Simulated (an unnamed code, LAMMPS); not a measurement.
**48Ga2O3-52ZnO (mol %) with crystalline order left by the classical run (93 atoms) in motion**

Wanted: a short trajectory of 48Ga2O3-52ZnO (mol %) with crystalline order left by the classical run (93 atoms) with its pair distributions.

Calculated with the unnamed code; Kohn-Sham DFT, LDA, PAW (set soft_2), plane waves.

## Step 1: Starting point

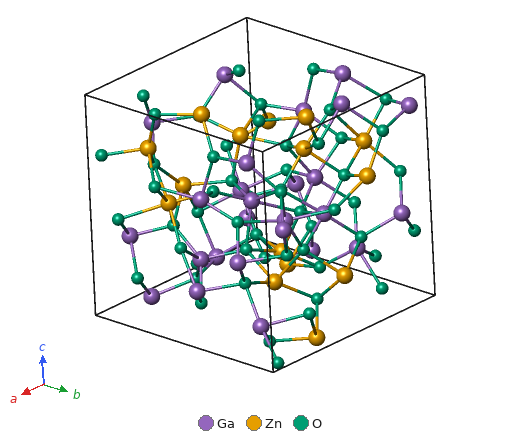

Start, viewed from a free direction; gallium purple, zinc orange, oxygen teal. Some periodic images of atoms are drawn too.

The cell holds 93 atoms: 26 Ga, 14 Zn and 53 O. Its edges and angles: a = 10.050 Å, b = 10.050 Å, c = 10.050 Å, α = 90.0°, β = 90.0°, γ = 90.0°. 93 atoms (26 Fe, 14 Zn, 53 O) placed at random at 4.69 g/cm³, melted at 5000 K for 10 ps at fixed volume with the Morse and Coulomb pair potential with partial charges (Pedone, Malavasi, Menziani, Cormack and Segre, J. Phys. Chem. B 110, 11780 (2006)). Quenched from 5000 K to 300 K at 20 K/ps and fixed volume, held 10 ps at zero pressure, then minimised at fixed cell. Then Fe was replaced by Ga and the cell scaled by 1.005 (the potential has no terms for the new elements, so the cell is a start for a DFT relaxation).

What the set-up can't give: The quench rate of 20 K/ps is many orders above laboratory rates, so the cell is likely richer in defects and strain than a real sample. The network of bonds at the start is that of the classical potential that made the cell. Sampling is at Γ alone, for a cell whose shortest periodic width is 10 Å.

## Step 2: How the cell was made

A classical potential makes the cell.

This step: classical MD, Morse and Coulomb pair potential with partial charges (Pedone, Malavasi, Menziani, Cormack and Segre, J. Phys. Chem. B 110, 11780 (2006)) (LAMMPS 22 Jul 2025 - Update 4).

Input file in.lmp:

```
# melt-quench of Fe26Zn14O53
units metal
atom_style charge
boundary p p p
region box block 0 10.4385 0 10.4385 0 10.4385
create_box 3 box
mass 1 55.8450   # Fe
mass 2 65.3800   # Zn
mass 3 15.9990   # O
create_atoms 1 random 26 313895 NULL overlap 1.5 maxtry 2000
create_atoms 2 random 14 313902 NULL overlap 1.5 maxtry 2000
create_atoms 3 random 53 313909 NULL overlap 1.5 maxtry 2000
pair_style hybrid/overlay pedone 5.5 coul/long 8.0
pair_coeff * * coul/long
pair_coeff 1 3 pedone 0.418981 1.620376 2.382183 2   # Fe-O
pair_coeff 2 3 pedone 0.001221 3.150679 2.851850 1   # Zn-O
pair_coeff 3 3 pedone 0.042395 1.379316 3.618701 22   # O-O
set type 1 charge 1.8
set type 2 charge 1.2
set type 3 charge -1.2
kspace_style pppm 1.0e-4
neigh_modify delay 0 every 1 check yes
thermo_style custom step time temp pe press density
thermo_modify norm yes
timestep 0.002
thermo 100
min_style cg
minimize 1e-4 1e-4 200 2000
reset_timestep 0
velocity all create 5000 313896 mom yes dist gaussian
fix lim all nve/limit 0.05
fix lan all langevin 5000 5000 0.2 313897 zero yes
thermo 500
run 1000 post no
# [... 10 lines left out ...]
thermo 1666
fix md all npt temp 300 300 0.2 iso 0 0 2
run 5000 post no
unfix md
thermo 100
min_style cg
minimize 0 1e-3 2000 20000
write_dump all custom glass.dump id type xs ys zs modify sort id
```

Run with:

```sh
lmp -in in.lmp -log none -nocite
```

The log of the run:

```text
LAMMPS (22 Jul 2025 - Update 4)
Created orthogonal box = (0 0 0) to (10.4385 10.4385 10.4385)
Created 26 atoms
Created 14 atoms
Created 53 atoms
PPPM initialization ...
  G vector (1/distance) = 0.38634592
  grid = 12 12 12
  estimated relative force accuracy = 3.9403853e-05
   Step          Time           Temp          PotEng         Press         Density
         0   0              0             -1.9165082      658054.23      4.6940506
        80   0.16           0             -11.505623     -83507.056      4.6940506
Minimization stats:
  Stopping criterion = energy tolerance
  Energy initial, next-to-last, final =
      -1.9165082419255  -11.5048965324968  -11.5056234698458
  Force two-norm initial, final = 239.59268 1.6360639
  Iterations, force evaluations = 80 92
   Step          Time           Temp          PotEng         Press         Density
         0   0              5000          -11.505623     -27669.387      4.6940506
       500   1              2458.9564     -11.213469      8581.0708      4.6940506
      1000   2              2551.2104     -11.127766     -42305.739      4.6940506
   Step          Time           Temp          PotEng         Press         Density
[... 2 lines left out ...]
      2499   4.998          4427.7858     -10.806509      95173.372      4.6940506
      3332   6.664          4397.1558     -10.807131      73646.567      4.6940506
      4165   8.33           5006.0008     -10.746714      68525.235      4.6940506
      4998   9.996          4706.3745     -10.865168      58555.718      4.6940506
      5831   11.662         4421.2642     -10.862548      24851.449      4.6940506
[... 1 line left out ...]
   Step          Time           Temp          PotEng         Press         Density
[... 12 lines left out ...]
   Step          Time           Temp          PotEng         Press         Density
[... 3 lines left out ...]
    128282   256.564        288.35452     -11.700659     -29053.923      5.2937196
    128500   257            300.50484     -11.702085     -11256.302      5.3385601
   Step          Time           Temp          PotEng         Press         Density
    128500   257            300.50484     -11.70211      -11280.821      5.3385601
    128511   257.022        300.50484     -11.739182     -17212.865      5.3385601
Minimization stats:
  Stopping criterion = linesearch alpha is zero
  Energy initial, next-to-last, final =
     -11.7021103515664  -11.7391816736746  -11.7391816736746
  Force two-norm initial, final = 10.526899 0.50524613
  Iterations, force evaluations = 11 57
```

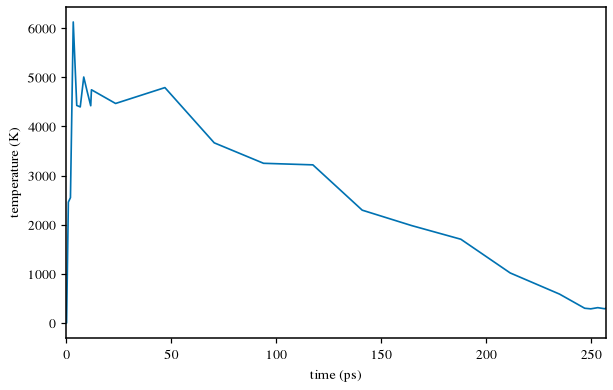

Temperature against time.

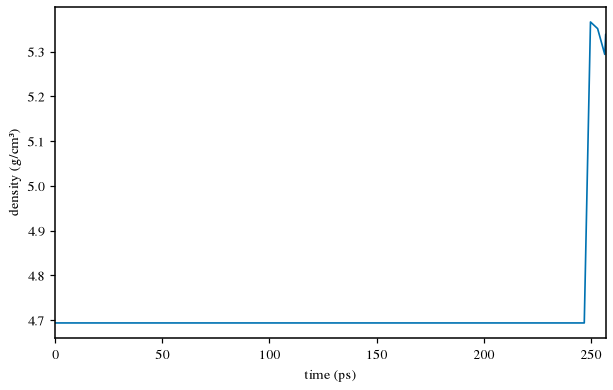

Density, plotted against time.

## Step 3: Single point at the start

A single point comes first, to see the forces before anything moves.

Input file input.yaml:

```yaml
crystal:
  lattice:
    - [10.05029, 0.0, 0.0]
    - [0.0, 10.05029, 0.0]
    - [0.0, 0.0, 10.05029]
  atoms:
    - { symbol: Ga, position: [0.54815, 0.49623, 0.48993] }
    - { symbol: Ga, position: [0.47513, 0.21185, 0.13609] }
    - { symbol: Ga, position: [0.33124, 0.23315, 0.39329] }
    - { symbol: Ga, position: [0.19208, 0.74996, 0.21751] }
    - { symbol: Ga, position: [0.10664, 0.04591, 0.1416] }
    - { symbol: Ga, position: [0.79224, 0.12964, 0.04634] }
    - { symbol: Ga, position: [0.73807, 0.36966, 0.25728] }
    - { symbol: Ga, position: [0.94214, 0.77402, 0.41827] }
    - { symbol: Ga, position: [0.96403, 0.55388, 0.2388] }
    - { symbol: Ga, position: [0.12946, 0.65549, 0.96101] }
    - { symbol: Ga, position: [0.61425, 0.01169, 0.74255] }
    - { symbol: Ga, position: [0.15762, 0.98223, 0.42321] }
    - { symbol: Ga, position: [0.89031, 0.9937, 0.60516] }
    - { symbol: Ga, position: [0.83529, 0.06338, 0.31883] }
    - { symbol: Ga, position: [0.36136, 0.86119, 0.95864] }
    - { symbol: Ga, position: [0.21058, 0.54416, 0.48966] }
    - { symbol: Ga, position: [0.31851, 0.16012, 0.89368] }
    - { symbol: Ga, position: [0.41918, 0.78364, 0.46028] }
    - { symbol: Ga, position: [0.82881, 0.74429, 0.82244] }
    - { symbol: Ga, position: [0.67804, 0.80482, 0.52552] }
    - { symbol: Ga, position: [0.07271, 0.97394, 0.87952] }
    - { symbol: Ga, position: [0.14435, 0.43628, 0.74029] }
    - { symbol: Ga, position: [0.87785, 0.51826, 0.6164] }
    - { symbol: Ga, position: [0.05131, 0.28377, 0.33763] }
    - { symbol: Ga, position: [0.01856, 0.32597, 0.03586] }
    - { symbol: Ga, position: [0.88466, 0.83367, 0.12484] }
    - { symbol: Zn, position: [0.10696, 0.19398, 0.61934] }
    - { symbol: Zn, position: [0.2639, 0.41582, 0.08221] }
    - { symbol: Zn, position: [0.46782, 0.9321, 0.23554] }
    - { symbol: Zn, position: [0.41477, 0.68333, 0.72794] }
    - { symbol: Zn, position: [0.82439, 0.28364, 0.52062] }
    - { symbol: Zn, position: [0.57919, 0.13914, 0.47875] }
    - { symbol: Zn, position: [0.13678, 0.76455, 0.68691] }
    - { symbol: Zn, position: [0.6468, 0.69878, 0.20898] }
    - { symbol: Zn, position: [0.42461, 0.53728, 0.22778] }
    - { symbol: Zn, position: [0.85843, 0.21278, 0.7633] }
    - { symbol: Zn, position: [0.76993, 0.44395, 0.94526] }
    - { symbol: Zn, position: [0.40657, 0.31674, 0.69003] }
    - { symbol: Zn, position: [0.62019, 0.89945, 0.99893] }
    - { symbol: Zn, position: [0.36085, 0.98716, 0.66384] }
    - { symbol: O, position: [0.25128, 0.98454, 0.82989] }
    - { symbol: O, position: [0.32817, 0.50131, 0.66421] }
    - { symbol: O, position: [0.90742, 0.41838, 0.38049] }
    - { symbol: O, position: [0.27406, 0.60834, 0.12192] }
    - { symbol: O, position: [0.10632, 0.46811, 0.92494] }
    - { symbol: O, position: [0.61036, 0.51059, 0.29425] }
    - { symbol: O, position: [0.74334, 0.98061, 0.17146] }
    - { symbol: O, position: [0.22342, 0.26904, 0.75496] }
    - { symbol: O, position: [0.09575, 0.40436, 0.19117] }
    - { symbol: O, position: [0.09208, 0.65261, 0.36307] }
    - { symbol: O, position: [0.80759, 0.92895, 0.44489] }
    - { symbol: O, position: [0.14641, 0.17491, 0.00765] }
    - { symbol: O, position: [0.93413, 0.18776, 0.19402] }
    - { symbol: O, position: [0.74388, 0.13337, 0.62986] }
    - { symbol: O, position: [0.37346, 0.34889, 0.23757] }
    - { symbol: O, position: [0.8322, 0.55946, 0.8047] }
    - { symbol: O, position: [0.95498, 0.98741, 0.02386] }
    - { symbol: O, position: [0.70221, 0.05175, 0.90446] }
    - { symbol: O, position: [0.87193, 0.27375, 0.93744] }
    - { symbol: O, position: [0.9932, 0.0718, 0.74148] }
    - { symbol: O, position: [0.50992, 0.85879, 0.82938] }
    - { symbol: O, position: [0.07806, 0.58276, 0.63298] }
    - { symbol: O, position: [0.9667, 0.34218, 0.65888] }
    - { symbol: O, position: [0.28968, 0.8675, 0.33174] }
    - { symbol: O, position: [0.39384, 0.3144, 0.97877] }
    - { symbol: O, position: [0.8351, 0.68228, 0.54047] }
    - { symbol: O, position: [0.46802, 0.10971, 0.31179] }
    - { symbol: O, position: [0.76262, 0.76385, 0.99672] }
    - { symbol: O, position: [0.83514, 0.70802, 0.27114] }
    - { symbol: O, position: [0.76816, 0.87414, 0.70356] }
    - { symbol: O, position: [0.36691, 0.59949, 0.40243] }
    - { symbol: O, position: [0.46932, 0.31311, 0.505] }
    - { symbol: O, position: [0.0183, 0.91791, 0.27852] }
    - { symbol: O, position: [0.7278, 0.21237, 0.36788] }
    - { symbol: O, position: [0.55121, 0.67026, 0.58512] }
    - { symbol: O, position: [0.53553, 0.95601, 0.56376] }
    - { symbol: O, position: [0.49099, 0.78997, 0.1008] }
    - { symbol: O, position: [0.18295, 0.13628, 0.2871] }
    [... 9 atom lines left out ...]
    - { symbol: O, position: [0.02455, 0.69307, 0.10726] }
    - { symbol: O, position: [0.30326, 0.80158, 0.60021] }
    - { symbol: O, position: [0.17898, 0.3562, 0.4641] }
    - { symbol: O, position: [0.01595, 0.78864, 0.8405] }
    - { symbol: O, position: [0.84596, 0.46249, 0.1211] }
    - { symbol: O, position: [0.25804, 0.09353, 0.53366] }
kpoints:
  mp_grid: { grid: [1, 1, 1] }
hamiltonian:
  xc: lda
scf:
  occupations: { method: fixed }
output:
  forces: true
```

Run with:

```sh
dft run input.yaml --threads 4 --pin off --max-ram 8192MiB --backend cpu --events-out ev --progress --plain --runs-dir out
```

The log of the run:

```text
Engine: dft, aarch64-unknown-linux-gnu
Pseudopotentials: kind: paw
Pseudopotential: Ga, paw, valence charge 13, recommended cutoff 420 eV (normal), Ga.paw
Pseudopotential: Zn, paw, valence charge 12, recommended cutoff 420 eV (normal), Zn.paw
Pseudopotential: O, paw, valence charge 6, recommended cutoff 420 eV (normal), O.paw
[... 3 lines on functional and potentials left out ...]
Crystal: 93 atoms, lattice volume = 1015.163 Å³
Basis set: ecut = 420 eV, 19933 PW (Γ)
Bands: 505, of which v1, the nominal top of the filled ones, is band 412 counted from 1 (411 counted from 0)
Symmetry: 1 space group operations
Space group: P1 (ITA 1), of the structure as read, at distance tolerance 1.0e-4 Å
k-points: 1
[... 10 lines on functional and potentials left out ...]
Initial density: superposition of atomic densities (neutral atoms: chi_scale 0, normalization atom), corrected by the library's trained network
Initial wavefunctions: pseudopotential atomic-orbital guess
Functional: x = slater, c = lda
SCF iter   1: F=—  HF=-171276.729683 eV  |F-HF|=—  |Δ(HF+E_count)|=         —  Δρ=1.86e-2  dr2=3.01e0  ethr=1.77e-3  ⟨swp⟩=5.0  Hψ=1507  notcnv=0  defer=91
preconditioner: auto → Resta (q_TF=auto, 2.635 Å⁻¹)  ε∞=5.5  [insulator: Δε(μ)=0.918 eV  Ē_g=15.794 eV  n_scr=304 (ndim 8)  ℏωp=33.5 eV  f_vac=0.064  ε∞_Penn≈5.5]
SCF iter   2: F=—  HF=-171275.906196 eV  |F-HF|=—  |Δ(HF+E_count)|=   8.23e-1  Δρ=4.05e-3  dr2=1.02e-1  ethr=3.66e-4  ⟨swp⟩=3.0  Hψ=964  notcnv=0  defer=91
SCF iter   3: F=—  HF=-171275.881312 eV  |F-HF|=—  |Δ(HF+E_count)|=   2.49e-2  Δρ=2.02e-3  dr2=3.83e-2  ethr=1.23e-5  ⟨swp⟩=4.0  Hψ=808  notcnv=0  defer=91
SCF iter   4: F=—  HF=-171275.872322 eV  |F-HF|=—  |Δ(HF+E_count)|=   8.99e-3  Δρ=9.61e-4  dr2=7.91e-3  ethr=4.64e-6  ⟨swp⟩=3.0  Hψ=782  notcnv=0  defer=91
SCF iter   5: F=—  HF=-171275.869552 eV  |F-HF|=—  |Δ(HF+E_count)|=   2.77e-3  Δρ=2.20e-4  dr2=8.49e-4  ethr=9.60e-7  ⟨swp⟩=2.0  Hψ=815  notcnv=0  defer=91
SCF iter   6: F=—  HF=-171275.869602 eV  |F-HF|=—  |Δ(HF+E_count)|=   5.04e-5  Δρ=2.00e-4  dr2=3.39e-4  ethr=1.03e-7  ⟨swp⟩=2.0  Hψ=781  notcnv=0  defer=90
SCF iter   7: F=—  HF=-171275.869483 eV  |F-HF|=—  |Δ(HF+E_count)|=   1.19e-4  Δρ=4.44e-5  dr2=2.46e-5  ethr=4.12e-8  ⟨swp⟩=2.0  Hψ=779  notcnv=0  defer=89
SCF iter   8: F=—  HF=-171275.870719 eV  |F-HF|=—  |Δ(HF+E_count)|=   1.24e-3  Δρ=2.89e-5  dr2=9.29e-6  ethr=2.99e-9  ⟨swp⟩=2.0  Hψ=916  notcnv=0  defer=89
SCF iter   9: F=—  HF=-171275.870719 eV  |F-HF|=—  |Δ(HF+E_count)|=   2.78e-7  Δρ=1.54e-5  dr2=2.47e-6  ethr=1.13e-9  ⟨swp⟩=2.0  Hψ=828  notcnv=0  defer=89
SCF iter  10: F=—  HF=-171275.870719 eV  |F-HF|=—  |Δ(HF+E_count)|=   6.24e-8  Δρ=4.41e-6  dr2=3.43e-7  ethr=3.00e-10  ⟨swp⟩=2.0  Hψ=791  notcnv=0  defer=89
SCF iter  11: F=—  HF=-171275.870719 eV  |F-HF|=—  |Δ(HF+E_count)|=   1.99e-7  Δρ=4.26e-6  dr2=1.79e-7  ethr=1.21e-11  ⟨swp⟩=4.0  Hψ=1696  notcnv=0
SCF iter  12: F=-171275.870719 eV  HF=-171275.870719 eV  |F-HF|=6.40e-10  |Δ(HF+E_count)|=   6.96e-9  Δρ=1.56e-6  dr2=3.42e-8  ethr=1.21e-11  ⟨swp⟩=4.0  Hψ=1652  notcnv=0
SCF 1 converged in 12 iterations: F = -171275.870719 eV  dr2 = 3.42e-8
  greatest PAW one-centre occupation: 0.998 electrons in one spin orbital (limit 2), on the Ga atom at site 12 (counted from 0), in its partial waves of l = 2
SCF converged after 12 iterations
Free energy (F): -171275.870719 eV
Harris-Foulkes:  -171275.870719 eV  (|F-HF|=6.40e-10)
Internal energy: -171275.870719 eV  (E = F + TS)
E sigma→0 (E₀):  -171275.870719 eV
Fermi energy:    7.939133 eV
--- Per-component energies (eV) ---
  E_band       = -563.084523
  E_kinetic    = 14076.166234
  E_local      = -95047.106997  (includes V_loc(G=0)·N_el)
  E_nonlocal   = 22668.864988
  E_hartree    = 41846.484302
  E_xc         = -7457.044696
  E_vxc        = -7133.582341  (∫ρ·V_xc dr)
  E_paw        = -82432.428619  (= ΣΔE_a)
  E_vpaw       = -18820.488026  (= ΣTr[D̂ρ^β])
  E_aug_tail   = 0.123296  (compensation charges beyond the density's cutoff)
  E_ewald      = -65002.806521
  E_core_change = 71.877295  (= ΣΔE_core)
  E_smearing   = -0.000000  (= −TS)
  E_closure    = -0.000000  (closes the sum)
  Σ components = -171275.870719   (vs F -171275.870719, Δ=0.00e0)
--- Forces (eV/Å), atoms counted from 1 ---
  atom   1  Ga     0.89672235    -0.13983040     0.15383489
  atom   2  Ga    -0.30311356     0.16677565    -0.55763700
  atom   3  Ga    -0.13891132     0.14398378    -0.73488948
  atom   4  Ga    -0.26007341     0.24230054    -0.33700084
  atom   5  Ga    -0.21431266     0.16578166    -0.15646018
  atom   6  Ga    -0.53954639    -0.32055560     0.33485506
  atom   7  Ga     0.14327594    -0.33212343    -0.67940368
  atom   8  Ga     0.27098593     0.33005884     0.01649190
  atom   9  Ga     0.01971859    -0.28414807    -0.05160239
  atom  10  Ga     0.24640023    -0.09682478     0.04578385
  atom  11  Ga    -0.03631282     0.27497878     0.64522047
  atom  12  Ga    -0.29418751     0.30883366    -0.73463987
  atom  13  Ga     0.09397946    -0.12460294    -0.25641507
  atom  14  Ga     0.41784799     0.52660725    -0.62580405
[...]
atom  92  O     -0.65112127    -0.36989245     0.19517563
  atom  93  O      0.01974098     0.15958515    -0.54368424
  max |Σ_I F_I| component: 1.91e-4 eV/Å
```

The job ended after 21 s (4 threads of Arm Neoverse V1, shared host; peak memory 1.5 GiB; 81 s of CPU time).

The run gave:

```
free energy            : -171275.8707 eV
free energy per atom   : -1841.6760 eV/atom
SCF cycles             : 12
r.m.s. force component : 0.3913 eV/Å
longest force          : 1.344 eV/Å
Fermi energy           : 7.939 eV
```

The r.m.s. force component of 0.39 eV/Å sets the starting point.

Neighbours are counted within 2.50 Å (O-Ga), 2.48 Å (O-Zn).

Length of the force by element and coordination:

| element | coordination | atoms | mean length of the force (eV/Å) | spread | least | most |
| --- | --- | --- | --- | --- | --- | --- |
| Ga | all | 26 | 0.677 | 0.292 | 0.269 | 1.34 |
| Ga | 4 | 1 | 0.782 | 0 | 0.782 | 0.782 |
| Ga | 5 | 9 | 0.660 | 0.205 | 0.269 | 0.968 |
| Ga | 6 | 16 | 0.680 | 0.338 | 0.289 | 1.34 |
| O | all | 53 | 0.612 | 0.278 | 0.0646 | 1.29 |
| O | 3 | 8 | 0.502 | 0.193 | 0.0646 | 0.776 |
| O | 4 | 39 | 0.619 | 0.248 | 0.0882 | 1.17 |
| O | 5 | 5 | 0.805 | 0.449 | 0.103 | 1.29 |
| O | 6 | 1 | 0.295 | 0 | 0.295 | 0.295 |
| Zn | all | 14 | 0.504 | 0.274 | 0.173 | 1.22 |
| Zn | 3 | 1 | 1.22 | 0 | 1.22 | 1.22 |
| Zn | 4 | 4 | 0.350 | 0.0731 | 0.288 | 0.470 |
| Zn | 5 | 7 | 0.475 | 0.243 | 0.173 | 0.856 |
| Zn | 6 | 2 | 0.559 | 0.0373 | 0.522 | 0.596 |

(Continued in part 2 of 3.)

[Logs are printed without paths, hosts, clocks, repeated set-up lines and the standing remarks that a program may print on its own settings, such as how far it seeks lower states.]

[Hosts, paths, dates, database ids (printed as entryN), source tags and the programs' standing remarks are cut or masked in the printed files.]
